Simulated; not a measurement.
# Charge state −1 of F_i (void) in ZnO (P6_3mc)

One charge state (−1) of a interstitial in ZnO (P6_3mc), run in a cell of 72 host atoms with 1 F put in.

Program: an electronic-structure code. Level of theory: plane-wave PAW DFT, r2SCAN; relaxation and single points of a defect supercell at fixed charge in a uniform background. Results are calculated unless marked as measured.

### Step 1. Starting point

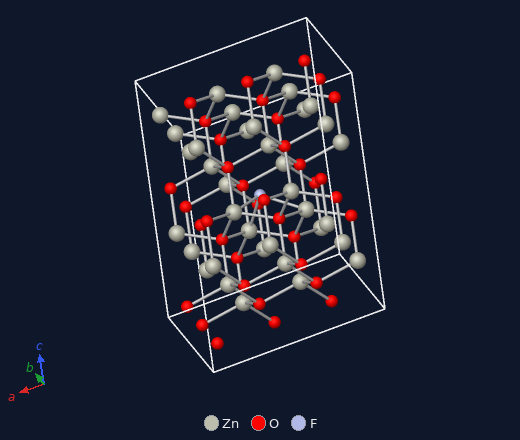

The cell as given, from a free direction (zinc light grey, oxygen red, fluorine light blue). Bonds to atoms that aren't drawn are left out.

The cell holds 73 atoms: 36 Zn, 36 O and 1 F. Its edges and angles: a = 9.705 Å, b = 9.705 Å, c = 10.424 Å, α = 90.0°, β = 90.0°, γ = 120.0°. It derives from ZnO (space group P6_3mc). Nearest the centre at fractional (0.667, 0.667, 0.095): F73 at 0.00 Å, O68 at 2.11 Å, O60 at 2.11 Å, Zn66 at 2.11 Å, O36 at 2.11 Å, Zn58 at 2.11 Å, Zn34 at 2.11 Å, Zn65 at 2.47 Å. The cell carries charge −1.

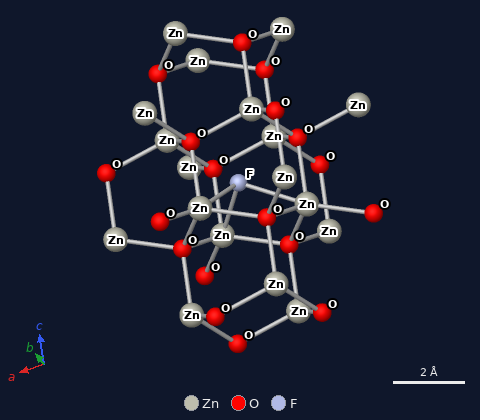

The atoms within 5 Å of the centre.

Coordinates:

```xyz
73
Lattice="9.7047 0.0000 0.0000 -4.8523 8.4045 0.0000 0.0000 0.0000 10.4244" Properties=species:S:1:pos:R:3 pbc="T T T"
Zn    1.6174    0.9338    2.6083
Zn    0.0000    1.8677    0.0022
O     1.6174    0.9338    4.5862
O     0.0000    1.8677    1.9801
Zn    1.6174    0.9338    7.8205
Zn    0.0000    1.8677    5.2144
O     1.6174    0.9338    9.7984
O     0.0000    1.8677    7.1923
Zn    0.0000    3.7353    2.6083
Zn   -1.6174    4.6692    0.0022
O     0.0000    3.7353    4.5862
O    -1.6174    4.6692    1.9801
Zn    0.0000    3.7353    7.8205
Zn   -1.6174    4.6692    5.2144
O     0.0000    3.7353    9.7984
O    -1.6174    4.6692    7.1923
Zn   -1.6174    6.5368    2.6083
Zn   -3.2349    7.4707    0.0022
O    -1.6174    6.5368    4.5862
O    -3.2349    7.4707    1.9801
Zn   -1.6174    6.5368    7.8205
Zn   -3.2349    7.4707    5.2144
O    -1.6174    6.5368    9.7984
O    -3.2349    7.4707    7.1923
Zn    4.8523    0.9338    2.6083
Zn    3.2349    1.8677    0.0022
O     4.8523    0.9338    4.5862
O     3.2349    1.8677    1.9801
Zn    4.8523    0.9338    7.8205
Zn    3.2349    1.8677    5.2144
O     4.8523    0.9338    9.7984
O     3.2349    1.8677    7.1923
Zn    3.2349    3.7353    2.6083
Zn    1.6174    4.6692    0.0022
O     3.2349    3.7353    4.5862
O     1.6174    4.6692    1.9801
Zn    3.2349    3.7353    7.8205
Zn    1.6174    4.6692    5.2144
O     3.2349    3.7353    9.7984
O     1.6174    4.6692    7.1923
Zn    1.6174    6.5368    2.6083
Zn    0.0000    7.4707    0.0022
O     1.6174    6.5368    4.5862
O     0.0000    7.4707    1.9801
Zn    1.6174    6.5368    7.8205
Zn    0.0000    7.4707    5.2144
O     1.6174    6.5368    9.7984
O     0.0000    7.4707    7.1923
Zn    8.0872    0.9338    2.6083
Zn    6.4698    1.8677    0.0022
O     8.0872    0.9338    4.5862
O     6.4698    1.8677    1.9801
Zn    8.0872    0.9338    7.8205
Zn    6.4698    1.8677    5.2144
O     8.0872    0.9338    9.7984
O     6.4698    1.8677    7.1923
Zn    6.4698    3.7353    2.6083
Zn    4.8523    4.6692    0.0022
O     6.4698    3.7353    4.5862
O     4.8523    4.6692    1.9801
Zn    6.4698    3.7353    7.8205
Zn    4.8523    4.6692    5.2144
O     6.4698    3.7353    9.7984
O     4.8523    4.6692    7.1923
Zn    4.8523    6.5368    2.6083
Zn    3.2349    7.4707    0.0022
O     4.8523    6.5368    4.5862
O     3.2349    7.4707    1.9801
Zn    4.8523    6.5368    7.8205
Zn    3.2349    7.4707    5.2144
O     4.8523    6.5368    9.7984
O     3.2349    7.4707    7.1923
F     3.2349    5.6030    0.9911
```

Screening for the image-charge correction: ε∞ = (5.30, 5.30, 5.34), ε0 = (10.07, 10.07, 10.93), from a response run on this crystal (DFPT, PBEsol) at that run's own cell.

The cell's shortest repeat is 9.7 Å.

### Step 2. Relaxation, r2SCAN

Random displacements of about 0.05 Å break the site symmetry at the start, so that the relaxation can reach a distorted minimum if there is one. Forces are taken at one point at (¼, ¼, ¼). The cell holds 1 electron more than the neutral one, with a uniform background that keeps it neutral on the whole.

File qm1.relax/input.yaml:

```yaml
crystal:
  lattice:
    - [3.23489549, 0.0, 0.0]
    - [-1.61744775, 2.80150168, 0.0]
    - [0.0, 0.0, 5.2122085]
  atoms:
    - { symbol: Zn, position: [0.66666667, 0.33333333, 0.50041752] }
    - { symbol: Zn, position: [0.33333333, 0.66666667, 0.00041752] }
    - { symbol: O, position: [0.66666667, 0.33333333, 0.87989248] }
    - { symbol: O, position: [0.33333333, 0.66666667, 0.37989248] }
  supercell: [3, 3, 2]
  defects:
    - { interstitial: { symbol: F, position: [0.666667, 0.666667, 0.095078] } }
total_charge: -1
basis:
  ecutwfc: 500
  xc_grid: 2
hamiltonian:
  xc: r2scan
  pseudopotentials: { kind: paw, paw: { folder: soft_1 } }
kpoints:
  mp_grid: { grid: [1, 1, 1], shift: [0.25, 0.25, 0.25] }
scf:
  occupations: { method: fixed }
  max_iter: 60
output:
  forces: true
  charged_corrections: { epsilon: [5.3, 5.3, 5.34], static_epsilon: [10.07, 10.07, 10.93] }
relax:
  f_tol: 0.02
  max_steps: 80
  random_displacement: { amplitude: 0.05, seed: 868 }
checkpoint:
  write: "../qm1.relax.run"
  compress: false
  write_wavefunctions: true
  write_every: 100000
```

On the command line:

```
$ dft run input.yaml --threads 4 --pin off --max-ram 15073MiB --backend cpu --events-out ev --progress --plain --runs-dir out
```

Numbers of over 12 decimals in the logs are rounded to 6 here.

The program printed:

```text
[... repeated set-up lines and file paths are left out, and long positions are rounded to six places ...]
Engine: dft, aarch64-unknown-linux-gnu
Pseudopotentials: kind: paw
Pseudopotential: Zn, paw, valence charge 12, recommended cutoff 500 eV (meta_gga), soft_1/Zn.paw
Pseudopotential: O, paw, valence charge 6, recommended cutoff 500 eV (meta_gga), soft_1/O.paw
Pseudopotential: F, paw, valence charge 7, recommended cutoff 500 eV (meta_gga), soft_1/F.paw
Functional definition: r2SCAN
  parameter k0 = 0.174
  parameter k1 = 0.065
  parameter a1 = 4.9479
  exchange = r2scan_x(k0 = k0, k1 = k1, a1 = a1)
  correlation = r2scan_c
Crystal: 73 atoms, lattice volume = 850.248 Å³
Basis set: ecut = 500 eV, 21561 PW (Γ), exchange–correlation on 144×144×160 points (8 copies of the dense FFT grid, shifted against one another)
Bands: 401, of which v1, the nominal top of the filled ones, is band 328 counted from 1 (327 counted from 0)
Symmetry: 1 space group operations
k-points: 1
Non-local potential: Zn, projectors of the file, l = 0: 2, l = 1: 2, l = 2: 3, l = 3: 1
Non-local potential: O, projectors of the file, l = 0: 2, l = 1: 2, l = 2: 1
Non-local potential: F, projectors of the file, l = 0: 2, l = 1: 2, l = 2: 1
PAW form: soft (Blöchl's): semilocal exchange-correlation on the pseudo side does not see the compensation charge
PAW frozen core: Zn, regenerated for the run's functional (the file was generated under x = pbe(κ = 0.804, μ = 0.219515), c = pbe(β = 0.066725))
PAW frozen core: O, regenerated for the run's functional (the file was generated under x = pbe(κ = 0.804, μ = 0.219515), c = pbe(β = 0.066725))
PAW frozen core: F, regenerated for the run's functional (the file was generated under x = pbe(κ = 0.804, μ = 0.219515), c = pbe(β = 0.066725))
PAW one-centre angular grid: Zn, 590 points (default); XC on 160 Gauss nodes
PAW one-centre angular grid: O, 302 points (default); XC on 160 Gauss nodes
PAW one-centre angular grid: F, 302 points (default); XC on 160 Gauss nodes
Initial density: superposition of atomic densities (chi_scale 0.1, normalization cell, long waves kept (reshape's long-wave potential 0.74 eV rms))
Initial wavefunctions: pseudopotential atomic-orbital guess
Functional: x = r2scan, c = r2scan; τ floored in thin density (d = 2e-4 eV/Å³)
SCF iter   1: F=—  HF=-141051.809566 eV  |F-HF|=—  |Δ(HF+E_count)|=         —  Δρ=1.88e-1  dr2=4.02e2  dr2_τ=8.24e0  ethr=3.10e-3  ⟨swp⟩=5.0  Hψ=1794  notcnv=0  defer=71
preconditioner: auto → Resta (q_TF=auto, 2.613 Å⁻¹)  ε∞=5.8  [insulator: Δε(μ)=0.186 eV  Ē_g=14.882 eV  n_scr=242 (ndim 8)  ℏωp=32.6 eV  f_vac=0.000  ε∞_Penn≈5.8]
SCF iter   2: F=—  HF=-141035.336719 eV  |F-HF|=—  |Δ(HF+E_count)|=    1.65e1  Δρ=1.07e-1  dr2=6.09e1  dr2_τ=8.75e0  ethr=3.10e-3  ⟨swp⟩=3.0  Hψ=1105  notcnv=0  defer=69
SCF iter   3: F=—  HF=-141020.223232 eV  |F-HF|=—  |Δ(HF+E_count)|=    1.51e1  Δρ=5.33e-2  dr2=1.98e1  dr2_τ=6.24e-1  ethr=3.10e-3  ⟨swp⟩=3.0  Hψ=812  notcnv=0  defer=69
SCF iter   4: F=—  HF=-141015.690522 eV  |F-HF|=—  |Δ(HF+E_count)|=    4.53e0  Δρ=2.18e-2  dr2=1.78e0  dr2_τ=1.52e-1  ethr=3.02e-3  ⟨swp⟩=4.0  Hψ=1108  notcnv=0  defer=71
SCF iter   5: F=—  HF=-141015.494660 eV  |F-HF|=—  |Δ(HF+E_count)|=   1.96e-1  Δρ=7.20e-3  dr2=5.12e-1  dr2_τ=2.01e-2  ethr=2.72e-4  ⟨swp⟩=3.0  Hψ=772  notcnv=0  defer=70
SCF iter   6: F=—  HF=-141015.462397 eV  |F-HF|=—  |Δ(HF+E_count)|=   3.23e-2  Δρ=4.07e-3  dr2=2.07e-1  dr2_τ=3.69e-3  ethr=7.81e-5  ⟨swp⟩=2.0  Hψ=583  notcnv=0  defer=71
SCF iter   7: F=—  HF=-141015.440653 eV  |F-HF|=—  |Δ(HF+E_count)|=   2.17e-2  Δρ=2.25e-3  dr2=6.08e-2  dr2_τ=2.26e-3  ethr=3.15e-5  ⟨swp⟩=2.0  Hψ=664  notcnv=0  defer=71
SCF iter   8: F=—  HF=-141015.429700 eV  |F-HF|=—  |Δ(HF+E_count)|=   1.10e-2  Δρ=1.08e-3  dr2=1.86e-2  dr2_τ=3.42e-4  ethr=9.27e-6  ⟨swp⟩=2.0  Hψ=768  notcnv=0  defer=71
SCF iter   9: F=—  HF=-141015.426554 eV  |F-HF|=—  |Δ(HF+E_count)|=   3.15e-3  Δρ=7.04e-4  dr2=6.93e-3  dr2_τ=1.64e-4  ethr=2.84e-6  ⟨swp⟩=2.0  Hψ=663  notcnv=0  defer=71
SCF iter  10: F=—  HF=-141015.425419 eV  |F-HF|=—  |Δ(HF+E_count)|=   1.13e-3  Δρ=2.03e-4  dr2=2.51e-4  dr2_τ=1.91e-5  ethr=1.06e-6  ⟨swp⟩=3.0  Hψ=667  notcnv=0  defer=71
SCF iter  11: F=—  HF=-141015.425331 eV  |F-HF|=—  |Δ(HF+E_count)|=   8.79e-5  Δρ=5.97e-5  dr2=1.90e-5  dr2_τ=9.36e-7  ethr=3.83e-8  ⟨swp⟩=2.0  Hψ=655  notcnv=0  defer=71
SCF iter  12: F=-141015.425329 eV  HF=-141015.425336 eV  |F-HF|=7.21e-6  |Δ(HF+E_count)|=   4.70e-6  Δρ=3.29e-5  dr2=7.67e-6  dr2_τ=5.02e-7  ethr=1.52e-9  ⟨swp⟩=4.0  Hψ=1339  notcnv=0
SCF 1 converged in 12 iterations: F = -141015.425329 eV  dr2 = 7.67e-6
  greatest PAW one-centre occupation: 0.990 electrons in one spin orbital (limit 2), on the Zn atom at site 57 (counted from 0), in its partial waves of l = 2
relax step   1: F+E_penalty+E_count = -141015.42532871 eV  Δ(F+E_penalty+E_count) = +0.000e0 eV  max|allowed force component| = 3.734e0 eV/Å  Δτ_max = 0.0000 Å  (12 SCF iters, dr2 threshold 1.00e-5 eV, accepted)
[... the SCF cycles and remarks between the steps are left out from here to the last step ...]
relax step   2: F+E_penalty+E_count = -141017.25587024 eV  Δ(F+E_penalty+E_count) = -1.831e0 eV  max|allowed force component| = 1.363e0 eV/Å  Δτ_max = 0.1457 Å  (7 SCF iters, dr2 threshold 1.00e-4 eV, accepted)
relax step   3: F+E_penalty+E_count = -141017.89330529 eV  Δ(F+E_penalty+E_count) = -6.374e-1 eV  max|allowed force component| = 2.471e-1 eV/Å  Δτ_max = 0.0897 Å  (7 SCF iters, dr2 threshold 1.00e-4 eV, accepted)
relax step   4: F+E_penalty+E_count = -141017.91646219 eV  Δ(F+E_penalty+E_count) = -2.316e-2 eV  max|allowed force component| = 4.986e-2 eV/Å  Δτ_max = 0.0509 Å  (7 SCF iters, dr2 threshold 3.82e-6 eV, accepted)
SCF iter   1: F=—  HF=-141017.914644 eV  |F-HF|=—  |Δ(HF+E_count)|=         —  Δρ=6.30e-4  dr2=1.62e-3  dr2_τ=1.06e-2  ethr=2.69e-6  ⟨swp⟩=5.0  Hψ=910  notcnv=0  defer=71
SCF iter   2: F=—  HF=-141017.916493 eV  |F-HF|=—  |Δ(HF+E_count)|=   1.85e-3  Δρ=3.27e-4  dr2=3.86e-4  dr2_τ=1.41e-5  ethr=2.46e-7  ⟨swp⟩=2.0  Hψ=768  notcnv=0  defer=71
SCF iter   3: F=—  HF=-141017.916471 eV  |F-HF|=—  |Δ(HF+E_count)|=   2.20e-5  Δρ=8.29e-5  dr2=4.59e-5  dr2_τ=4.90e-6  ethr=5.89e-8  ⟨swp⟩=2.0  Hψ=660  notcnv=0  defer=67
SCF iter   4: F=—  HF=-141017.917188 eV  |F-HF|=—  |Δ(HF+E_count)|=   7.17e-4  Δρ=2.80e-5  dr2=5.82e-6  dr2_τ=5.62e-7  ethr=6.99e-9  ⟨swp⟩=2.0  Hψ=653  notcnv=0  defer=67
SCF iter   5: F=—  HF=-141017.917188 eV  |F-HF|=—  |Δ(HF+E_count)|=   1.28e-7  Δρ=1.09e-5  dr2=1.41e-6  dr2_τ=3.61e-8  ethr=8.87e-10  ⟨swp⟩=2.0  Hψ=631  notcnv=0  defer=67
SCF iter   6: F=—  HF=-141017.917188 eV  |F-HF|=—  |Δ(HF+E_count)|=   8.44e-9  Δρ=7.73e-6  dr2=4.44e-7  dr2_τ=2.17e-8  ethr=2.15e-10  ⟨swp⟩=2.0  Hψ=631  notcnv=0  defer=67
SCF iter   7: F=-141017.917188 eV  HF=-141017.917188 eV  |F-HF|=4.07e-10  |Δ(HF+E_count)|=   1.32e-7  Δρ=1.81e-6  dr2=2.25e-8  dr2_τ=1.27e-9  ethr=1.52e-11  ⟨swp⟩=2.0  Hψ=1364  notcnv=0
SCF 5 converged in 7 iterations: F = -141017.917188 eV  dr2 = 2.25e-8
relax step   5: F+E_penalty+E_count = -141017.91718770 eV  Δ(F+E_penalty+E_count) = -7.255e-4 eV  max|allowed force component| = 1.073e-2 eV/Å  Δτ_max = 0.0061 Å  (7 SCF iters, accepted)
NSCF: frozen V_eff on 1 k-points
the band table was solved once a step of the walk had ended and its energy, with any forces and stress, was formed, with the checks that follow a solve (1578 applications of the Hamiltonian). They found nothing against the state; [...]
iter 1 solved again at ethr=3.41e-12 eV; its pass at ethr=3.10e-3 eV (dr2=2.24e-8 eV) is discarded
SCF iter   1: F=—  HF=-141017.917188 eV  |F-HF|=—  |Δ(HF+E_count)|=         —  Δρ=1.81e-6  dr2=2.24e-8  dr2_τ=1.27e-9  ethr=3.41e-12  ⟨swp⟩=3.0  Hψ=1444  notcnv=0
SCF iter   2: F=-141017.917188 eV  HF=-141017.917188 eV  |F-HF|=6.98e-10  |Δ(HF+E_count)|=   4.48e-9  Δρ=1.08e-6  dr2=1.06e-8  dr2_τ=3.62e-10  ethr=3.41e-12  ⟨swp⟩=3.0  Hψ=905  notcnv=0
SCF 6 converged in 2 iterations: F = -141017.917188 eV  dr2 = 1.06e-8
NSCF: frozen V_eff on 1 k-points
the band table was solved once a step of the walk had ended and its energy, with any forces and stress, was formed, with the checks that follow a solve (1132 applications of the Hamiltonian). They found nothing against the state; [...]
SCF converged after 2 iterations
Free energy (F): -141017.917188 eV
Harris-Foulkes:  -141017.917188 eV  (|F-HF|=6.98e-10)
Internal energy: -141017.917188 eV  (E = F + TS)
E sigma→0 (E₀):  -141017.917188 eV
Fermi energy:    6.836459 eV
--- Per-component energies (eV) ---
  E_band       = 902.872816
  E_kinetic    = 11560.760643
  E_local      = -80450.313387  (includes V_loc(G=0)·N_el)
  E_nonlocal   = 31915.098286
  E_hartree    = 30357.383378
  E_xc         = -5132.738117
  E_vxc        = -5613.495111  (∫ρ·V_xc dr)
  E_paw        = -75222.050247  (= ΣΔE_a)
  E_vpaw       = -17555.496622  (= ΣTr[D̂ρ^β])
  E_aug_tail   = 0.012067  (compensation charges beyond the density's cutoff)
  E_vtau       = 331.540330  (kinetic-family band-sum trace: ∫τ·v_τ [+ j·A + Jᵃ·Aᵃ] dr)
  E_ewald      = -54038.314331
  E_core_change = -7.755479  (= ΣΔE_core)
  E_smearing   = -0.000000  (= −TS)
  E_closure    = 0.000000  (closes the sum)
  E_deformation_potential = -14.234917  (in the stress; not in F)
  Σ components = -141017.917188   (vs F -141017.917188, Δ=0.00e0)
--- Forces (eV/Å), atoms counted from 1 ---
  atom   1  Zn     0.00099924     0.00012940     0.00513383
  atom   2  Zn    -0.00204193    -0.00357292     0.00203715
  [... 30 atoms left out ...]
  atom  33  Zn     0.00368521     0.00564821     0.00765580
  atom  34  Zn     0.00389122     0.00001991     0.00358739
  [... 1 atom left out ...]
  atom  36  O     -0.00150461    -0.00024864    -0.00803204
  [... 4 atoms left out ...]
  atom  41  Zn     0.00114086     0.00442108     0.00677079
  [... 16 atoms left out ...]
  atom  58  Zn    -0.00104704    -0.00097661     0.00604241
  [... 1 atom left out ...]
  atom  60  O     -0.00178635     0.00093815    -0.01077565
  [... 4 atoms left out ...]
  atom  65  Zn    -0.00034790     0.00146080     0.00587215
  atom  66  Zn    -0.00079542    -0.00756164     0.00736927
  [... 1 atom left out ...]
  atom  68  O      0.00142132    -0.00370558    -0.00914754
  [... 4 atoms left out ...]
  atom  73  F     -0.00013341     0.00179696    -0.00260620
  max |Σ_I F_I| component: 3.23e-3 eV/Å
--- Charged-cell corrections in eV (Makov–Payne, q = -1.000 e, ε = [10.070, 10.070, 10.930]) ---
  F (periodic)     = -141017.917188  (uncorrected; the corrections below are reported, never added to it)
  E_corr1          = +0.209311  (monopole, q²α_M/2ε̄L, of the cell on which ε is isotropic)
  F Makov-Payne    = -141017.707876  (F + E_corr1; no measured alignment; for a localised charge, not one spread in a band: unchecked)
  no potential alignment in this run, which stands beside a crystal: run the host's input off dft write-host-input, and read the two finished runs by dft place-levels (neither reads a slab, a wire or a sheet, whose cell leaves a vacuum)
--- Band table (eV) ---
  k-point 0: bands = ["-16.8511", "-12.0502", "-11.9415", "-11.8829", [... 393 left out ...] "17.8536", "17.9244", "18.0139", "18.1823"]
--- Relaxed structure (5 steps of the walk, 5 accepted, 0 SCFs on fresh bases) ---
  F+E_penalty+E_count = -141017.91718770 eV   max|allowed force component| = 1.073e-2 eV/Å
  atoms:
    - { symbol: Zn, position: [0.221840, 0.111176, 0.248729] }
    - { symbol: Zn, position: [0.110731, 0.222712, 0.001095] }
    [... 30 atoms left out ...]
    - { symbol: Zn, position: [0.558298, 0.450031, 0.245781] }
    - { symbol: Zn, position: [0.446991, 0.557299, 0.001332] }
    [... 1 atom left out ...]
    - { symbol: O, position: [0.427767, 0.547110, 0.201417] }
    [... 4 atoms left out ...]
    - { symbol: Zn, position: [0.558309, 0.774721, 0.246031] }
    [... 16 atoms left out ...]
    - { symbol: Zn, position: [0.776072, 0.557267, 0.000927] }
    [... 1 atom left out ...]
    - { symbol: O, position: [0.785815, 0.547322, 0.201095] }
    [... 4 atoms left out ...]
    - { symbol: Zn, position: [0.882882, 0.774746, 0.245854] }
    - { symbol: Zn, position: [0.776051, 0.886379, 0.001329] }
    [... 1 atom left out ...]
    - { symbol: O, position: [0.785966, 0.905450, 0.201471] }
    [... 4 atoms left out ...]
    - { symbol: F, position: [0.666406, 0.666871, 0.079550] }
```

The job ended after 3.3 min (4 threads of Arm Neoverse V2, shared host; peak memory 2.9 GiB; 13 min of CPU time).

The steps of the relaxation:

```csv
step,energy less that of the first step (eV),largest force component (eV/Å)
1,0.0000,3.7336
2,-1.8305,1.3627
3,-2.4680,0.2471
4,-2.4911,0.0499
5,-2.4919,0.0107
```

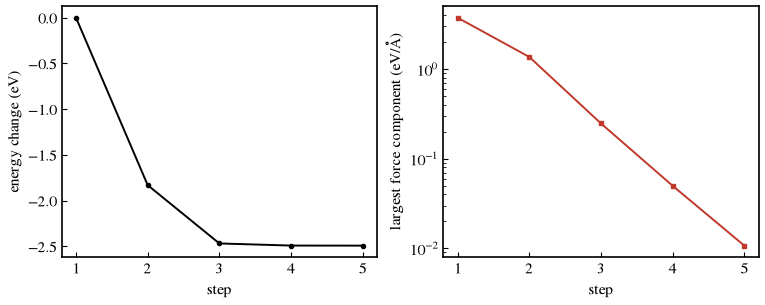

Energy and largest force along the relaxation.

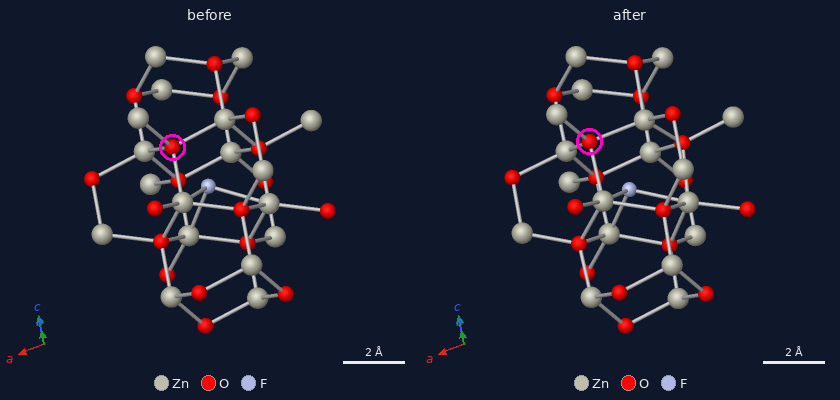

Before and after: the atoms that start within 5 Å of the centre. O68, which moves most, is ringed if it is among them.

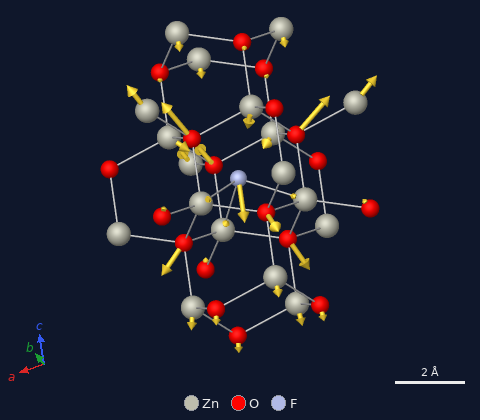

Displacements in the relaxation from the typed sites near the centre, exaggerated, the mean shift taken out; the longest in the cell stands for 0.18 Å.

The atoms that moved most (Å, from the sites as typed, ahead of the random displacement, the mean shift of all atoms taken out):

```
atom      dx      dy      dz  length
 O68   0.002   0.139   0.119   0.183
 O36  -0.118  -0.072   0.119   0.182
 O60   0.120  -0.070   0.115   0.181
 F73  -0.001   0.001  -0.163   0.163
 O71   0.077   0.047  -0.099   0.134
 O39  -0.001  -0.090  -0.099   0.133
 O47  -0.079   0.047  -0.096   0.133
Zn49   0.002   0.075   0.071   0.103
```

The largest force component ends at 0.0107 eV/Å, within the tolerance of 0.02 eV/Å. The energy fell by 2.49 eV, counted from the randomly displaced start.

Neighbours of F73 at the end:

```
atom  distance (Å)
Zn34         2.016
Zn58         2.017
Zn66         2.017
 O68         2.374
 O36         2.374
 O60         2.375
 O47         2.498
 O71         2.499
 O39         2.499
Zn41         2.511
Zn65         2.513
Zn33         2.515
```

[end of part 1 of 2]

[Logs are printed without paths, hosts, clocks, repeated set-up lines and the standing remarks that a program may print on its own settings, such as how far it seeks lower states.]

[Hosts, paths, dates, database ids (printed as entryN), source tags and the programs' standing remarks are cut or masked in the printed files.]

[A defect's name tells the site on which it was built; relaxed atoms can leave that site.]

[For some hosts the program warned that the k-mesh of the response run may be too coarse for force constants and the static dielectric constant; such warnings are not shown here.]
